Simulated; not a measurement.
# Geometry relaxation of AlRu3B2 (part 1 of 2)

AlRu3B2 (6 atoms in the cell), computed with DFT r2SCAN, scalar-relativistic, plane waves, PAW, no spin polarisation.

The structure derives from a Materials Project entry. It belongs to a series of runs on one base structure; here: 2 of 3 Al sites taken by B, cell and atoms relaxed.

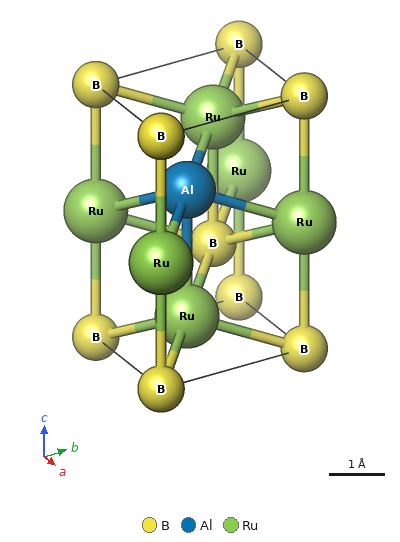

The input geometry (ball-and-stick view of the cell of the calculation, set on other vectors, seen slightly off an axis). An atom can appear more than once, as a periodic image.

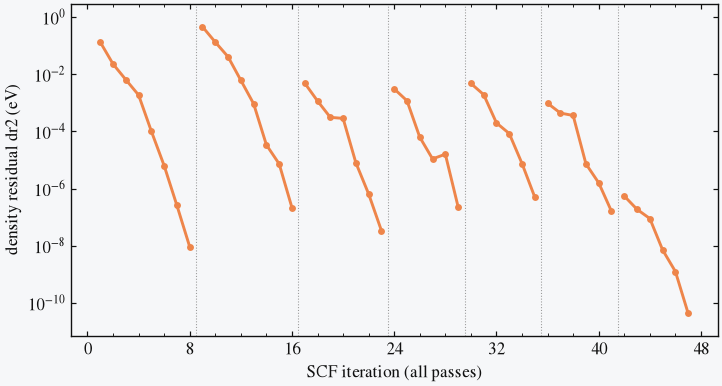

Convergence of the self-consistent field: density residual dr2 against the SCF iteration. The dotted lines part the SCF passes of the relaxation: geometry steps, rejected trials and re-solves on a re-selected basis. The 7 passes take 6 to 8 iterations each, 47 in all.

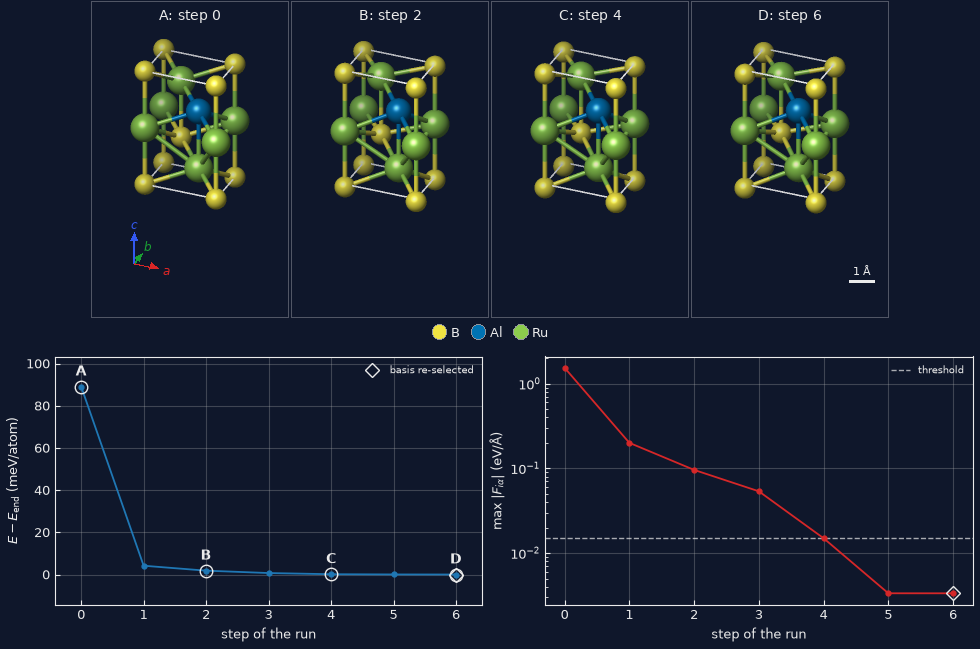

Frames of the relaxation (ball-and-stick view of the cell of the calculation, set on other vectors, seen slightly off an axis) above the curves, on which the letters mark them (the first geometry is step 0 here and step 1 in the log).

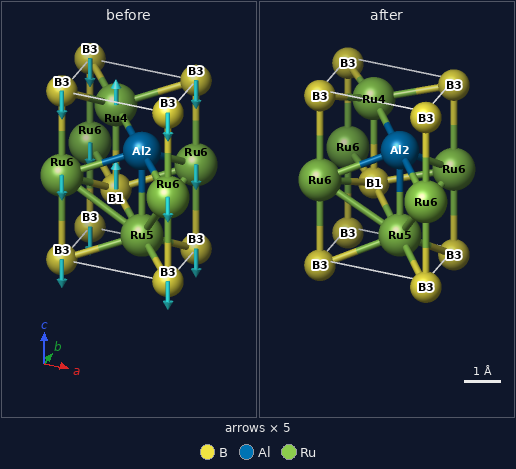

Before (left) and after (right) the relaxation, at one scale (ball-and-stick view of the cell of the calculation, set on other vectors, seen slightly off an axis). The teal arrows give the displacements (without the part carried along by the change of the cell), magnified 5 times. The energy falls by 89.1 meV per atom in 5 geometry steps. The largest force component goes from 1.5 to 0.0033 eV/Å. The pressure goes from 2.56 to 0.05 GPa. The largest moves relative to the cell, 0.17 Å, are those of B1 and B3. Largest moves by element: B 0.17 Å, Ru 0.15 Å. Al stays in place. The volume changes by +0.5 %, with a = b 3.934 → 3.929 Å (−0.1 %), c 4.818 → 4.853 Å (+0.7 %). Distances before and after: B1–Ru6 2.409 → 2.322 Å, Ru4–Ru5 2.782 → 2.703 Å, B1–Ru5 2.409 → 2.469 Å, Al2–Ru4 2.409 → 2.462 Å. The space group stays P-3m1 (No. 164). A last SCF at the same geometry on a re-selected plane-wave basis shifts the energy by next to nothing (0.0 meV per atom). (Atoms are counted from 1 in the order of the input.)

These pictures come from the run below.

### Input
```yaml
crystal:
  lattice:
    - [0.0, -2.7815220444, 2.7815220444]
    - [-2.7815220444, 2.7815220444, 0.0]
    - [-2.7815220444, -2.7815220444, -2.7815220444]
  atoms:
    - { symbol: B, position: [0.6666666667, 0.3333333333, 0.6666666667] }
    - { symbol: Al, position: [0.3333333333, 0.6666666667, 0.3333333333] }
    - { symbol: B, position: [0.0, 0.0, 0.0] }
    - { symbol: Ru, position: [0.6666666667, 0.3333333333, 0.1666666667] }
    - { symbol: Ru, position: [0.3333333333, 0.6666666667, 0.8333333333] }
    - { symbol: Ru, position: [0.0, 0.0, 0.5] }
basis:
  ecutwfc: 500
kpoints:
  mp_grid: { grid: [12, 12, 8] }
hamiltonian:
  xc: r2scan
scf:
  occupations: { method: gaussian, width: 0.1 }
output:
  forces: true
  stress: true
  eigenvalues: true
relax:
  adjacent_minimum: "off"
  f_tol: 0.015
  max_steps: 60
  cell: { stress_tol: 0.15 }
```

Launch command:
```bash
dft run input.yaml --threads 1 --pin off --max-ram 2560MiB --backend cpu --events-out ev --progress --plain --runs-dir out
```

### What the program printed
```
Engine: dft, x86_64-unknown-linux-gnu
Pseudopotentials: kind: paw
Pseudopotential: B, paw, valence charge 3, recommended cutoff 500 eV (meta_gga), B.paw
Pseudopotential: Al, paw, valence charge 3, recommended cutoff 500 eV (meta_gga), Al.paw
Pseudopotential: Ru, paw, valence charge 16, recommended cutoff 500 eV (meta_gga), Ru.paw
Functional definition: r2SCAN
  parameter k0 = 0.174
  parameter k1 = 0.065
  parameter a1 = 4.9479
  exchange = r2scan_x(k0 = k0, k1 = k1, a1 = a1)
  correlation = r2scan_c
Crystal: 6 atoms, lattice volume = 64.561 Å³
Basis set: ecut = 500 eV, 1607 PW (Γ), exchange–correlation on 120×120×144 points (64 copies of the dense FFT grid, shifted against one another)
Bands: 35, of which v1, the nominal top of the filled ones, is band 29 counted from 1 (28 counted from 0)
Symmetry: 12 space group operations
Space group: P-3m1 (ITA 164), of the structure as read, at distance tolerance 4.0e-5 Å
k-points: 131 of 1152
Non-local potential: B, projectors of the file, l = 0: 2, l = 1: 2, l = 2: 1
Non-local potential: Al, projectors of the file, l = 0: 2, l = 1: 2, l = 2: 1
Non-local potential: Ru, projectors of the file, l = 0: 3, l = 1: 2, l = 2: 2, l = 3: 1
PAW form: soft (Blöchl's): semilocal exchange-correlation on the pseudo side does not see the compensation charge
PAW frozen core: B, regenerated for the run's functional (the file was generated under x = pbe(κ = 0.804, μ = 0.2195149727645171), c = pbe(β = 0.06672455060314922))
PAW frozen core: Al, regenerated for the run's functional (the file was generated under x = pbe(κ = 0.804, μ = 0.2195149727645171), c = pbe(β = 0.06672455060314922))
PAW frozen core: Ru, regenerated for the run's functional (the file was generated under x = pbe(κ = 0.804, μ = 0.2195149727645171), c = pbe(β = 0.06672455060314922))
PAW one-centre angular grid: B, 302 points (default); XC on 160 Gauss nodes
PAW one-centre angular grid: Al, 302 points (default); XC on 160 Gauss nodes
PAW one-centre angular grid: Ru, 590 points (default); XC on 160 Gauss nodes
Initial density: superposition of atomic densities (neutral atoms: chi_scale 0, normalization atom), corrected by the library's trained network
Initial wavefunctions: pseudopotential atomic-orbital guess
Functional: x = r2scan, c = r2scan; τ floored in thin density (d = 2e-4 eV/Å³)
SCF iter   1: F=—  HF=-18525.416949 eV  |F-HF|=—  |Δ(HF+E_count)|=         —  Δρ=1.28e-2  dr2=1.33e-1  dr2_τ=1.40e-1  ethr=1.77e-3  ⟨swp⟩=5.5  Hψ=17515  notcnv=0  defer=5
preconditioner: auto → Kerker (q_TF=auto, 2.672 Å⁻¹)  [metal: Δε(μ)=0.004 eV  Ē_g=7.019 eV  σ=0.100 eV  W_gap=0.02  n_scr=22 (ndim 8)  ℏωp=26.5 eV  f_vac=0.000  D(μ)=3.84/eV (n_scr^D=40)]
SCF iter   2: F=—  HF=-18525.479641 eV  |F-HF|=—  |Δ(HF+E_count)|=   6.27e-2  Δρ=6.68e-3  dr2=2.28e-2  dr2_τ=2.42e-3  ethr=2.34e-4  ⟨swp⟩=2.4  Hψ=7685  notcnv=0  defer=166
SCF iter   3: F=—  HF=-18525.476679 eV  |F-HF|=—  |Δ(HF+E_count)|=   2.96e-3  Δρ=2.66e-3  dr2=6.45e-3  dr2_τ=8.11e-4  ethr=4.00e-5  ⟨swp⟩=2.0  Hψ=6290  notcnv=0  defer=166
SCF iter   4: F=—  HF=-18525.476250 eV  |F-HF|=—  |Δ(HF+E_count)|=   4.29e-4  Δρ=1.38e-3  dr2=1.87e-3  dr2_τ=3.04e-4  ethr=1.13e-5  ⟨swp⟩=2.4  Hψ=6748  notcnv=0  defer=166
SCF iter   5: F=—  HF=-18525.476087 eV  |F-HF|=—  |Δ(HF+E_count)|=   1.63e-4  Δρ=3.71e-4  dr2=1.01e-4  dr2_τ=2.73e-6  ethr=3.28e-6  ⟨swp⟩=1.5  Hψ=4760  notcnv=0  defer=166
SCF iter   6: F=—  HF=-18525.476067 eV  |F-HF|=—  |Δ(HF+E_count)|=   2.04e-5  Δρ=8.48e-5  dr2=6.32e-6  dr2_τ=4.37e-7  ethr=1.78e-7  ⟨swp⟩=2.0  Hψ=6813  notcnv=0  defer=166
SCF iter   7: F=—  HF=-18525.476063 eV  |F-HF|=—  |Δ(HF+E_count)|=   3.39e-6  Δρ=1.75e-5  dr2=2.55e-7  dr2_τ=2.04e-8  ethr=1.11e-8  ⟨swp⟩=2.0  Hψ=6470  notcnv=0  defer=166
SCF iter   8: F=-18525.476063 eV  HF=-18525.476063 eV  |F-HF|=6.09e-9  |Δ(HF+E_count)|=   7.38e-8  Δρ=3.32e-6  dr2=9.16e-9  dr2_τ=6.68e-10  ethr=1.75e-10  ⟨swp⟩=8.5  Hψ=18700  notcnv=0
SCF 1 converged in 8 iterations: F = -18525.476063 eV  dr2 = 9.16e-9
  greatest PAW one-centre occupation: 0.998 electrons in one spin orbital (limit 2), on the Ru atom at site 5 (counted from 0), in its partial waves of l = 1
relax step   1: F+E_penalty+E_count = -18525.47606333 eV  Δ(F+E_penalty+E_count) = +0.000e0 eV  max|allowed force component| = 1.543e0 eV/Å  Δτ_max = 0.0000 Å  P = +2.558 GPa  Ω = 64.561 Å³  (8 SCF iters, dr2 threshold 1.00e-7 eV, accepted)
Crystal: 6 atoms, lattice volume = 64.353 Å³
Initial density: handed on by an earlier stage of this run
Initial wavefunctions: those handed on with the density
iter 1 solved again at ethr=8.06e-4 eV; its pass at ethr=3.10e-3 eV (dr2=4.59e-1 eV) is discarded
SCF iter   1: F=—  HF=-18524.891174 eV  |F-HF|=—  |Δ(HF+E_count)|=         —  Δρ=2.44e-2  dr2=4.57e-1  dr2_τ=7.13e0  ethr=8.06e-4  ⟨swp⟩=1.0  Hψ=21270  notcnv=0
preconditioner: auto → Kerker (q_TF=auto, 2.674 Å⁻¹)  [metal: Δε(μ)=0.004 eV  Ē_g=7.043 eV  σ=0.100 eV  W_gap=0.02  n_scr=22 (ndim 8)  ℏωp=26.6 eV  f_vac=0.000  D(μ)=3.85/eV (n_scr^D=40)]
SCF iter   2: F=—  HF=-18525.990436 eV  |F-HF|=—  |Δ(HF+E_count)|=    1.10e0  Δρ=1.54e-2  dr2=1.33e-1  dr2_τ=2.18e-2  ethr=8.02e-4  ⟨swp⟩=2.0  Hψ=9064  notcnv=0
SCF iter   3: F=—  HF=-18525.986148 eV  |F-HF|=—  |Δ(HF+E_count)|=   4.29e-3  Δρ=8.57e-3  dr2=4.07e-2  dr2_τ=4.87e-3  ethr=2.34e-4  ⟨swp⟩=1.8  Hψ=5616  notcnv=0  defer=23
SCF iter   4: F=—  HF=-18525.985844 eV  |F-HF|=—  |Δ(HF+E_count)|=   3.05e-4  Δρ=2.91e-3  dr2=6.13e-3  dr2_τ=6.11e-4  ethr=7.15e-5  ⟨swp⟩=1.1  Hψ=4611  notcnv=0  defer=27
SCF iter   5: F=—  HF=-18525.985760 eV  |F-HF|=—  |Δ(HF+E_count)|=   8.34e-5  Δρ=7.67e-4  dr2=9.28e-4  dr2_τ=1.97e-5  ethr=1.08e-5  ⟨swp⟩=2.3  Hψ=7040  notcnv=0  defer=27
SCF iter   6: F=—  HF=-18525.985606 eV  |F-HF|=—  |Δ(HF+E_count)|=   1.55e-4  Δρ=2.01e-4  dr2=3.37e-5  dr2_τ=3.81e-6  ethr=1.63e-6  ⟨swp⟩=2.0  Hψ=6301  notcnv=0  defer=27
SCF iter   7: F=—  HF=-18525.985602 eV  |F-HF|=—  |Δ(HF+E_count)|=   3.30e-6  Δρ=7.69e-5  dr2=7.26e-6  dr2_τ=5.06e-7  ethr=5.92e-8  ⟨swp⟩=2.3  Hψ=7512  notcnv=0  defer=31
SCF iter   8: F=-18525.985602 eV  HF=-18525.985602 eV  |F-HF|=5.54e-8  |Δ(HF+E_count)|=   5.48e-7  Δρ=1.83e-5  dr2=2.14e-7  dr2_τ=1.27e-8  ethr=1.05e-9  ⟨swp⟩=6.9  Hψ=20243  notcnv=0
SCF 2 converged in 8 iterations: F = -18525.985602 eV  dr2 = 2.14e-7
  greatest PAW one-centre occupation: 0.998 electrons in one spin orbital (limit 2), on the Ru atom at site 4 (counted from 0), in its partial waves of l = 1
relax step   2: F+E_penalty+E_count = -18525.98560172 eV  Δ(F+E_penalty+E_count) = -5.095e-1 eV  max|allowed force component| = 2.003e-1 eV/Å  Δτ_max = 0.1664 Å  P = +2.775 GPa  Ω = 64.353 Å³  energy of the carried Pulay correction = +1.061e-4 eV  (8 SCF iters, dr2 threshold 6.00e-7 eV, accepted)
Crystal: 6 atoms, lattice volume = 64.924 Å³
iter 1 solved again at ethr=8.39e-6 eV; its pass at ethr=3.10e-3 eV (dr2=4.78e-3 eV) is discarded
SCF iter   1: F=—  HF=-18525.972881 eV  |F-HF|=—  |Δ(HF+E_count)|=         —  Δρ=2.44e-3  dr2=4.88e-3  dr2_τ=4.93e-2  ethr=8.39e-6  ⟨swp⟩=1.9  Hψ=21271  notcnv=0
preconditioner: auto → Kerker (q_TF=auto, 2.670 Å⁻¹)  [metal: Δε(μ)=0.006 eV  Ē_g=6.983 eV  σ=0.100 eV  W_gap=0.04  n_scr=22 (ndim 8)  ℏωp=26.5 eV  f_vac=0.000  D(μ)=3.93/eV (n_scr^D=40)]
SCF iter   2: F=—  HF=-18525.999764 eV  |F-HF|=—  |Δ(HF+E_count)|=   2.69e-2  Δρ=1.27e-3  dr2=1.16e-3  dr2_τ=6.26e-5  ethr=8.39e-6  ⟨swp⟩=2.0  Hψ=8189  notcnv=0
SCF iter   3: F=—  HF=-18525.999685 eV  |F-HF|=—  |Δ(HF+E_count)|=   7.92e-5  Δρ=6.42e-4  dr2=3.10e-4  dr2_τ=3.85e-5  ethr=2.04e-6  ⟨swp⟩=2.0  Hψ=6185  notcnv=0
SCF iter   4: F=—  HF=-18525.999667 eV  |F-HF|=—  |Δ(HF+E_count)|=   1.78e-5  Δρ=4.37e-4  dr2=2.85e-4  dr2_τ=3.04e-5  ethr=5.43e-7  ⟨swp⟩=2.0  Hψ=6374  notcnv=0
SCF iter   5: F=—  HF=-18525.999640 eV  |F-HF|=—  |Δ(HF+E_count)|=   2.74e-5  Δρ=1.02e-4  dr2=7.96e-6  dr2_τ=3.44e-7  ethr=5.01e-7  ⟨swp⟩=1.2  Hψ=4628  notcnv=0
SCF iter   6: F=—  HF=-18525.999639 eV  |F-HF|=—  |Δ(HF+E_count)|=   5.88e-7  Δρ=3.25e-5  dr2=6.46e-7  dr2_τ=4.35e-8  ethr=1.40e-8  ⟨swp⟩=2.0  Hψ=7640  notcnv=0
SCF iter   7: F=-18525.999639 eV  HF=-18525.999639 eV  |F-HF|=2.74e-9  |Δ(HF+E_count)|=   4.97e-9  Δρ=7.53e-6  dr2=3.37e-8  dr2_τ=2.09e-9  ethr=1.05e-9  ⟨swp⟩=4.5  Hψ=16925  notcnv=0
SCF 3 converged in 7 iterations: F = -18525.999639 eV  dr2 = 3.37e-8
relax step   3: F+E_penalty+E_count = -18525.99963926 eV  Δ(F+E_penalty+E_count) = -1.404e-2 eV  max|allowed force component| = 9.595e-2 eV/Å  Δτ_max = 0.0125 Å  P = -0.056 GPa  Ω = 64.924 Å³  energy of the carried Pulay correction = -1.851e-4 eV  (7 SCF iters, dr2 threshold 6.00e-7 eV, accepted)
Crystal: 6 atoms, lattice volume = 65.029 Å³
Basis set: ecut = 500 eV, 1631 PW (Γ), exchange–correlation on 120×120×144 points (64 copies of the dense FFT grid, shifted against one another)
iter 1 solved again at ethr=5.52e-6 eV; its pass at ethr=3.10e-3 eV (dr2=3.15e-3 eV) is discarded
SCF iter   1: F=—  HF=-18526.005355 eV  |F-HF|=—  |Δ(HF+E_count)|=         —  Δρ=1.63e-3  dr2=3.07e-3  dr2_τ=3.16e-3  ethr=5.52e-6  ⟨swp⟩=2.0  Hψ=20762  notcnv=0
preconditioner: auto → Kerker (q_TF=auto, 2.669 Å⁻¹)  [metal: Δε(μ)=0.002 eV  Ē_g=6.971 eV  σ=0.100 eV  W_gap=0.01  n_scr=22 (ndim 8)  ℏωp=26.5 eV  f_vac=0.000  D(μ)=3.92/eV (n_scr^D=40)]
SCF iter   2: F=—  HF=-18526.006640 eV  |F-HF|=—  |Δ(HF+E_count)|=   1.29e-3  Δρ=9.74e-4  dr2=1.18e-3  dr2_τ=2.33e-5  ethr=5.38e-6  ⟨swp⟩=2.6  Hψ=7151  notcnv=0
SCF iter   3: F=—  HF=-18526.006425 eV  |F-HF|=—  |Δ(HF+E_count)|=   2.15e-4  Δρ=2.38e-4  dr2=6.26e-5  dr2_τ=7.48e-6  ethr=2.07e-6  ⟨swp⟩=2.0  Hψ=6388  notcnv=0
SCF iter   4: F=—  HF=-18526.006421 eV  |F-HF|=—  |Δ(HF+E_count)|=   4.46e-6  Δρ=1.28e-4  dr2=1.09e-5  dr2_τ=8.28e-7  ethr=1.10e-7  ⟨swp⟩=2.0  Hψ=7094  notcnv=0
SCF iter   5: F=—  HF=-18526.006423 eV  |F-HF|=—  |Δ(HF+E_count)|=   1.82e-6  Δρ=1.18e-4  dr2=1.59e-5  dr2_τ=1.59e-6  ethr=1.91e-8  ⟨swp⟩=2.1  Hψ=7572  notcnv=0
SCF iter   6: F=-18526.006422 eV  HF=-18526.006422 eV  |F-HF|=1.06e-7  |Δ(HF+E_count)|=   9.55e-7  Δρ=2.25e-5  dr2=2.29e-7  dr2_τ=1.56e-8  ethr=1.05e-9  ⟨swp⟩=3.9  Hψ=17789  notcnv=0
SCF 4 converged in 6 iterations: F = -18526.006422 eV  dr2 = 2.29e-7
relax step   4: F+E_penalty+E_count = -18526.00642189 eV  Δ(F+E_penalty+E_count) = -6.783e-3 eV  max|allowed force component| = 5.359e-2 eV/Å  Δτ_max = 0.0206 Å  P = -0.536 GPa  Ω = 65.029 Å³  energy of the carried Pulay correction = -2.380e-4 eV  (6 SCF iters, dr2 threshold 6.00e-7 eV, accepted)
Crystal: 6 atoms, lattice volume = 64.927 Å³
iter 1 solved again at ethr=8.95e-6 eV; its pass at ethr=3.10e-3 eV (dr2=5.10e-3 eV) is discarded
```

Time and hardware: the r2SCAN cell relaxation behind this (6 atoms in its input) needed 1.8 min on one thread of Intel Xeon 6975P-C (Granite Rapids), with a peak memory of 0.74 GiB. The host was shared with other jobs. The program was a development build.
